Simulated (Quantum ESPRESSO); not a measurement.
# Bands by layer and vacuum level of the (210) face of fcc Al (12-atom slab), part 4 of 11

Aim: the bands that angle-resolved photoemission would see on the (210) face of fcc Al (12-atom slab), and the vacuum level.

Quantum ESPRESSO 7.5; DFT, PBEsol, plane waves, ultrasoft GBRV pseudopotentials, scalar-relativistic.

So far. Step 2 (The crystal that the slab is cut from: self-consistent …): The run ends at a pressure of -2.10 GPa. Step 4 (Projected DOS and spectra): At the Fermi level the DOS is 0.45 states/eV a cell, and on the broadened curves Al 3p holds 59 % of the total there.

## 6. Self-consistent run

The self-consistent run comes first.

Contents of scf.in:

```
&control
  calculation = 'scf'
  prefix = 'pes'
  outdir = './tmp'
  pseudo_dir = './pp'
  tprnfor = .true.
/
&system
  ibrav = 0
  nat = 12
  ntyp = 1
  ecutwfc = 40.0
  ecutrho = 200.0
  occupations = 'smearing'
  nbnd = 29
  smearing = 'fd'
  degauss = 0.00367
/
&electrons
  conv_thr = 1.2e-08
  mixing_beta = 0.3
  electron_maxstep = 120
  mixing_mode = 'local-TF'
/
ATOMIC_SPECIES
Al 26.9815 al_pbesol_v1.uspp.F.UPF
CELL_PARAMETERS angstrom
 4.959739310 0.000000000 0.000000000
 -8.266233840 3.696771460 0.000000000
 0.000000000 0.000000000 23.960723820
ATOMIC_POSITIONS crystal
Al 1.000000670 0.318735890 0.701619040
Al 0.999999500 0.018616080 0.674364110
Al 0.999999630 0.715904520 0.631973600
Al 1.000002180 0.420287710 0.594010940
Al 1.000000000 0.116666670 0.556687790
Al 1.000000000 0.816666670 0.518895930
Al 1.000000000 0.516666670 0.481104070
Al 1.000000000 0.216666670 0.443312210
Al 0.999997820 0.913045620 0.405989060
Al 1.000000370 0.617428810 0.368026400
Al 1.000000500 0.314717260 0.325635890
Al 0.999999330 0.014597450 0.298380960
K_POINTS automatic
18 18 1 0 0 0
```

Run with:

```bash
> OMP_NUM_THREADS=1 mpirun -n 8 pw.x -nk 8 -in scf.in > scf.out
```

The log of the run:

```text
[banner, memory and clock lines left out]
Program PWSCF v.7.5 starts

          URL

     Message from routine setup:
     using ibrav=0 with symmetry is DISCOURAGED, use correct ibrav instead

     G-vector sticks info

     bravais-lattice index     =            0
     lattice parameter (alat)  =       9.3725  a.u.
     unit-cell volume          =    2964.6811 (a.u.)^3
     number of atoms/cell      =           12
     number of atomic types    =            1
     number of electrons       =        36.00
     number of Kohn-Sham states=           29
     kinetic-energy cutoff     =      40.0000  Ry
     charge density cutoff     =     200.0000  Ry
     scf convergence threshold =      1.2E-08
     mixing beta               =       0.3000
     number of iterations used =            8  local-TF  mixing
     Exchange-correlation= SLA  PW   PSX  PSC
                           (   1   4  10   8   0   0   0)

     celldm(1)=   9.372549  celldm(2)=   0.000000  celldm(3)=   0.000000
     celldm(4)=   0.000000  celldm(5)=   0.000000  celldm(6)=   0.000000

     crystal axes: (cart. coord. in units of alat)
               a(1) = (   1.000000   0.000000   0.000000 )
               a(2) = (  -1.666667   0.745356   0.000000 )
               a(3) = (   0.000000   0.000000   4.831045 )

     reciprocal axes: (cart. coord. in units 2 pi/alat)
               b(1) = (  1.000000  2.236068 -0.000000 )
               b(2) = (  0.000000  1.341641  0.000000 )
               b(3) = (  0.000000 -0.000000  0.206995 )

     PseudoPot. # 1 for Al read from file:
     ./pp/al_pbesol_v1.uspp.F.UPF
     Pseudo is Ultrasoft + core correction, Zval =  3.0
     Generated by new atomic code, or converted to UPF format
     Using radial grid of  893 points,  3 beta functions with:
                l(1) =   0
                l(2) =   1
                l(3) =   2
     Q(r) pseudized with  8 coefficients,  rinner =    0.900   0.900   0.900
                                                       0.900   0.900

     atomic species   valence    mass     pseudopotential
     Al                3.00    26.98150     Al( 1.00)

      2 Sym. Ops., with inversion, found ( 1 have fractional translation)

   Cartesian axes

     site n.     atom                  positions (alat units)
         1        Al     tau(   1) = (   0.4687741   0.2375717   3.3895532  )
         2        Al     tau(   2) = (   0.9689727   0.0138756   3.2578834  )
         3        Al     tau(   3) = (  -0.1931748   0.5336037   3.0530929  )
         4        Al     tau(   4) = (   0.2995225   0.3132640   2.8696936  )
         5        Al     tau(   5) = (   0.8055555   0.0869582   2.6893838  )
         6        Al     tau(   6) = (  -0.3611114   0.6087074   2.5068096  )
         7        Al     tau(   7) = (   0.1388887   0.3851006   2.3242354  )
         8        Al     tau(   8) = (   0.6388888   0.1614938   2.1416612  )
         9        Al     tau(   9) = (  -0.5217452   0.6805440   1.9613514  )
        10        Al     tau(  10) = (  -0.0290479   0.4602043   1.7779521  )
        11        Al     tau(  11) = (   0.4754716   0.2345764   1.5731616  )
        12        Al     tau(  12) = (   0.9756702   0.0108803   1.4414918  )

     number of k points=   164  Fermi-Dirac smearing, width (Ry)=  0.0037

     Number of k-points >= 100: set verbosity='high' to print them.

     Dense  grid:   141609 G-vectors     FFT dimensions: (  45,  81, 216)

     Smooth grid:   101407 G-vectors     FFT dimensions: (  40,  72, 192)

     Initial potential from superposition of free atoms

     starting charge      35.9718, renormalised to      36.0000

     negative rho (up, down):  2.504E-04 0.000E+00
     Starting wfcs are   48 randomized atomic wfcs

     per-process dynamical memory:   261.0 Mb

     Self-consistent Calculation

     iteration #  1     ecut=    40.00 Ry     beta= 0.30
     Davidson diagonalization with overlap
     ethr =  1.00E-02,  avg # of iterations =  3.0

     negative rho (up, down):  8.882E-06 0.000E+00

     total energy              =     -79.83198228 Ry
     estimated scf accuracy    <       1.07498445 Ry

     iteration #  2     ecut=    40.00 Ry     beta= 0.30
     Davidson diagonalization with overlap
     ethr =  2.99E-03,  avg # of iterations =  1.0

     negative rho (up, down):  5.384E-06 0.000E+00

     total energy              =     -79.72437808 Ry
     estimated scf accuracy    <       0.68321850 Ry

     iteration #  3     ecut=    40.00 Ry     beta= 0.30
     Davidson diagonalization with overlap
     ethr =  1.90E-03,  avg # of iterations =  1.1

     total energy              =     -79.77286965 Ry
     estimated scf accuracy    <       0.02485294 Ry

     iteration #  4     ecut=    40.00 Ry     beta= 0.30
     Davidson diagonalization with overlap
     ethr =  6.90E-05,  avg # of iterations =  7.7

     negative rho (up, down):  1.348E-03 0.000E+00

     total energy              =     -79.77073269 Ry
     estimated scf accuracy    <       0.02131205 Ry

     iteration #  5     ecut=    40.00 Ry     beta= 0.30
     Davidson diagonalization with overlap
     ethr =  5.92E-05,  avg # of iterations =  1.2

     negative rho (up, down):  1.443E-03 0.000E+00

     total energy              =     -79.77146503 Ry
     estimated scf accuracy    <       0.01278981 Ry

     iteration #  6     ecut=    40.00 Ry     beta= 0.30
     Davidson diagonalization with overlap
     ethr =  3.55E-05,  avg # of iterations =  1.0

     total energy              =     -79.77029906 Ry
     estimated scf accuracy    <       0.00876413 Ry

     iteration #  7     ecut=    40.00 Ry     beta= 0.30
     Davidson diagonalization with overlap
     ethr =  2.43E-05,  avg # of iterations =  1.8

     negative rho (up, down):  7.627E-06 0.000E+00

     total energy              =     -79.77025381 Ry
     estimated scf accuracy    <       0.00268852 Ry

     iteration #  8     ecut=    40.00 Ry     beta= 0.30
     Davidson diagonalization with overlap
     ethr =  7.47E-06,  avg # of iterations =  4.2

     negative rho (up, down):  4.753E-03 0.000E+00

     total energy              =     -79.76965867 Ry
     estimated scf accuracy    <       0.00293773 Ry

     iteration #  9     ecut=    40.00 Ry     beta= 0.30
     Davidson diagonalization with overlap
     ethr =  7.47E-06,  avg # of iterations =  3.8

     negative rho (up, down):  8.671E-03 0.000E+00

     total energy              =     -79.77016038 Ry
     estimated scf accuracy    <       0.00042482 Ry

     iteration # 10     ecut=    40.00 Ry     beta= 0.30
     Davidson diagonalization with overlap
     c_bands:  1 eigenvalues not converged
     ethr =  1.18E-06,  avg # of iterations =  6.2

     negative rho (up, down):  4.836E-04 0.000E+00

     total energy              =     -79.77020762 Ry
     estimated scf accuracy    <       0.00048634 Ry

     iteration # 11     ecut=    40.00 Ry     beta= 0.30
     Davidson diagonalization with overlap
     ethr =  1.18E-06,  avg # of iterations =  2.8

     negative rho (up, down):  4.419E-04 0.000E+00

     total energy              =     -79.77025653 Ry
     estimated scf accuracy    <       0.00000598 Ry

     iteration # 12     ecut=    40.00 Ry     beta= 0.30
     Davidson diagonalization with overlap
     ethr =  1.66E-08,  avg # of iterations =  3.9

     negative rho (up, down):  2.838E-04 0.000E+00

     total energy              =     -79.77026003 Ry
     estimated scf accuracy    <       0.00000592 Ry

     iteration # 13     ecut=    40.00 Ry     beta= 0.30
     Davidson diagonalization with overlap
     ethr =  1.64E-08,  avg # of iterations =  1.4

     negative rho (up, down):  3.308E-04 0.000E+00

     total energy              =     -79.77026556 Ry
     estimated scf accuracy    <       0.00000134 Ry

     iteration # 14     ecut=    40.00 Ry     beta= 0.30
     Davidson diagonalization with overlap
     ethr =  3.73E-09,  avg # of iterations =  2.5

     negative rho (up, down):  3.144E-04 0.000E+00

     total energy              =     -79.77026587 Ry
     estimated scf accuracy    <       0.00000004 Ry

     iteration # 15     ecut=    40.00 Ry     beta= 0.30
     Davidson diagonalization with overlap
     ethr =  1.25E-10,  avg # of iterations =  3.3

     negative rho (up, down):  3.211E-04 0.000E+00

     total energy              =     -79.77026603 Ry
     estimated scf accuracy    <       0.00000002 Ry

     iteration # 16     ecut=    40.00 Ry     beta= 0.30
     Davidson diagonalization with overlap
     ethr =  6.59E-11,  avg # of iterations =  2.7

     negative rho (up, down):  3.227E-04 0.000E+00

     End of self-consistent calculation

     Number of k-points >= 100: set verbosity='high' to print the bands.

     the Fermi energy is     1.2045 ev

!    total energy              =     -79.77026600 Ry
     estimated scf accuracy    <          3.3E-09 Ry
     smearing contrib. (-TS)   =      -0.00316300 Ry
     internal energy E=F+TS    =     -79.76710301 Ry

     The total energy is F=E-TS. E is the sum of the following terms:
     one-electron contribution =    -519.00976120 Ry
     hartree contribution      =     268.74780852 Ry
     xc contribution           =     -50.47347272 Ry
     ewald contribution        =     220.96832239 Ry

     convergence has been achieved in  16 iterations

     negative rho (up, down):  3.227E-04 0.000E+00

     Forces acting on atoms (cartesian axes, Ry/au):

     atom    1 type  1   force =    -0.00049984    0.00022322    0.00071279
     atom    2 type  1   force =    -0.00024476    0.00010958   -0.00072364
     atom    3 type  1   force =    -0.00108483    0.00048514   -0.00159542
     atom    4 type  1   force =    -0.00031718    0.00014111   -0.00149275
     atom    5 type  1   force =    -0.00016135    0.00007213    0.00092655
     atom    6 type  1   force =     0.00238807   -0.00106846    0.00122460
     atom    7 type  1   force =    -0.00238807    0.00106846   -0.00122460
     atom    8 type  1   force =     0.00016135   -0.00007213   -0.00092655
     atom    9 type  1   force =     0.00031718   -0.00014111    0.00149275
     atom   10 type  1   force =     0.00108483   -0.00048514    0.00159542
     atom   11 type  1   force =     0.00024476   -0.00010958    0.00072364
     atom   12 type  1   force =     0.00049984   -0.00022322   -0.00071279

     Total force =     0.005821     Total SCF correction =     0.000051

     XML data file, charge density, pseudopotentials, collected wavefunctions

                                        0.00s GPU  (    1356 calls)
```

Elapsed: 8.1 min, on 8 MPI ranks of Arm Neoverse V1, shared host; 65 min of CPU time.

This step gave:

| Item | Value |
| --- | --- |
| free energy | -1085.3298 eV |
| Fermi energy | 1.205 eV |

## 7. Planar potential and vacuum level

pp.x writes the bare plus Hartree potential and average.x takes its planar mean, whose flat part in the vacuum is the vacuum level.

Contents of pp.in:

```
&inputpp
  prefix = 'pes'
  outdir = './tmp'
  filplot = 'v.dat'
  plot_num = 11
/
```

Contents of average.in:

```
1
v.dat
1.0
400
3
3.779
```

Run with:

```bash
> OMP_NUM_THREADS=1 pp.x -in pp.in > pp.out
> OMP_NUM_THREADS=1 average.x < average.in > average.out
```

The log of the run:

```text
[banner, memory and clock lines left out]
Program POST-PROC v.7.5 starts

          URL

     ./tmp/pes.save/

     IMPORTANT: XC functional enforced from input :
     Exchange-correlation= PBESOL
                           (   1   4  10   8   0   0   0)
     Any further DFT definition will be discarded
     Please, verify this is what you really want

     G-vector sticks info

     negative rho (up, down):  3.227E-04 0.000E+00

     Calling punch_plot, plot_num =  11
     Writing data to file  v.dat
     Message from routine chdens:
     namelist plot not found or invalid, exiting
```

Wall time 2.4 s (1 MPI rank).

Numbers from this step:

* work function, upper face: 4.336 eV
* work function, lower face: 4.336 eV

From the Fermi level. Planar mean, electrostatic potential against z:

```
z (Å)  planar mean, electrostatic potential (eV)
    0                                       4.34
    1                                       4.34
    2                                       4.34
    3                                       4.34
    4                                       4.33
    5                                       4.21
    6                                       2.89
    7                                      -5.06
    8                                      -6.73
    9                                      -6.30
   10                                      -6.68
   11                                      -6.58
   12                                      -6.57
   13                                      -6.59
   14                                      -6.68
   15                                      -6.28
   16                                      -6.88
   17                                      -4.68
   18                                       3.02
   19                                       4.22
   20                                       4.33
   21                                       4.34
   22                                       4.34
   23                                       4.34
```

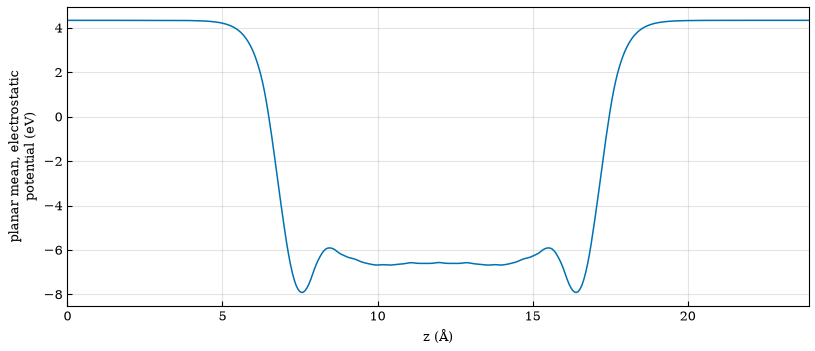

Planar mean, electrostatic potential, plotted against z.

(Part 4 of 11 ends here.)

[Logs are printed without paths, hosts, clocks, repeated set-up lines and the standing remarks that a program may print on its own settings, such as how far it seeks lower states.]

[Hosts, paths, dates, database ids (printed as entryN), source tags and the programs' standing remarks are cut or masked in the printed files.]

[Maps of the electrostatic potential energy from the unnamed code leave out the sawtooth potential of an applied field or a dipole correction, so their vacuum need not be flat; work functions include it.]
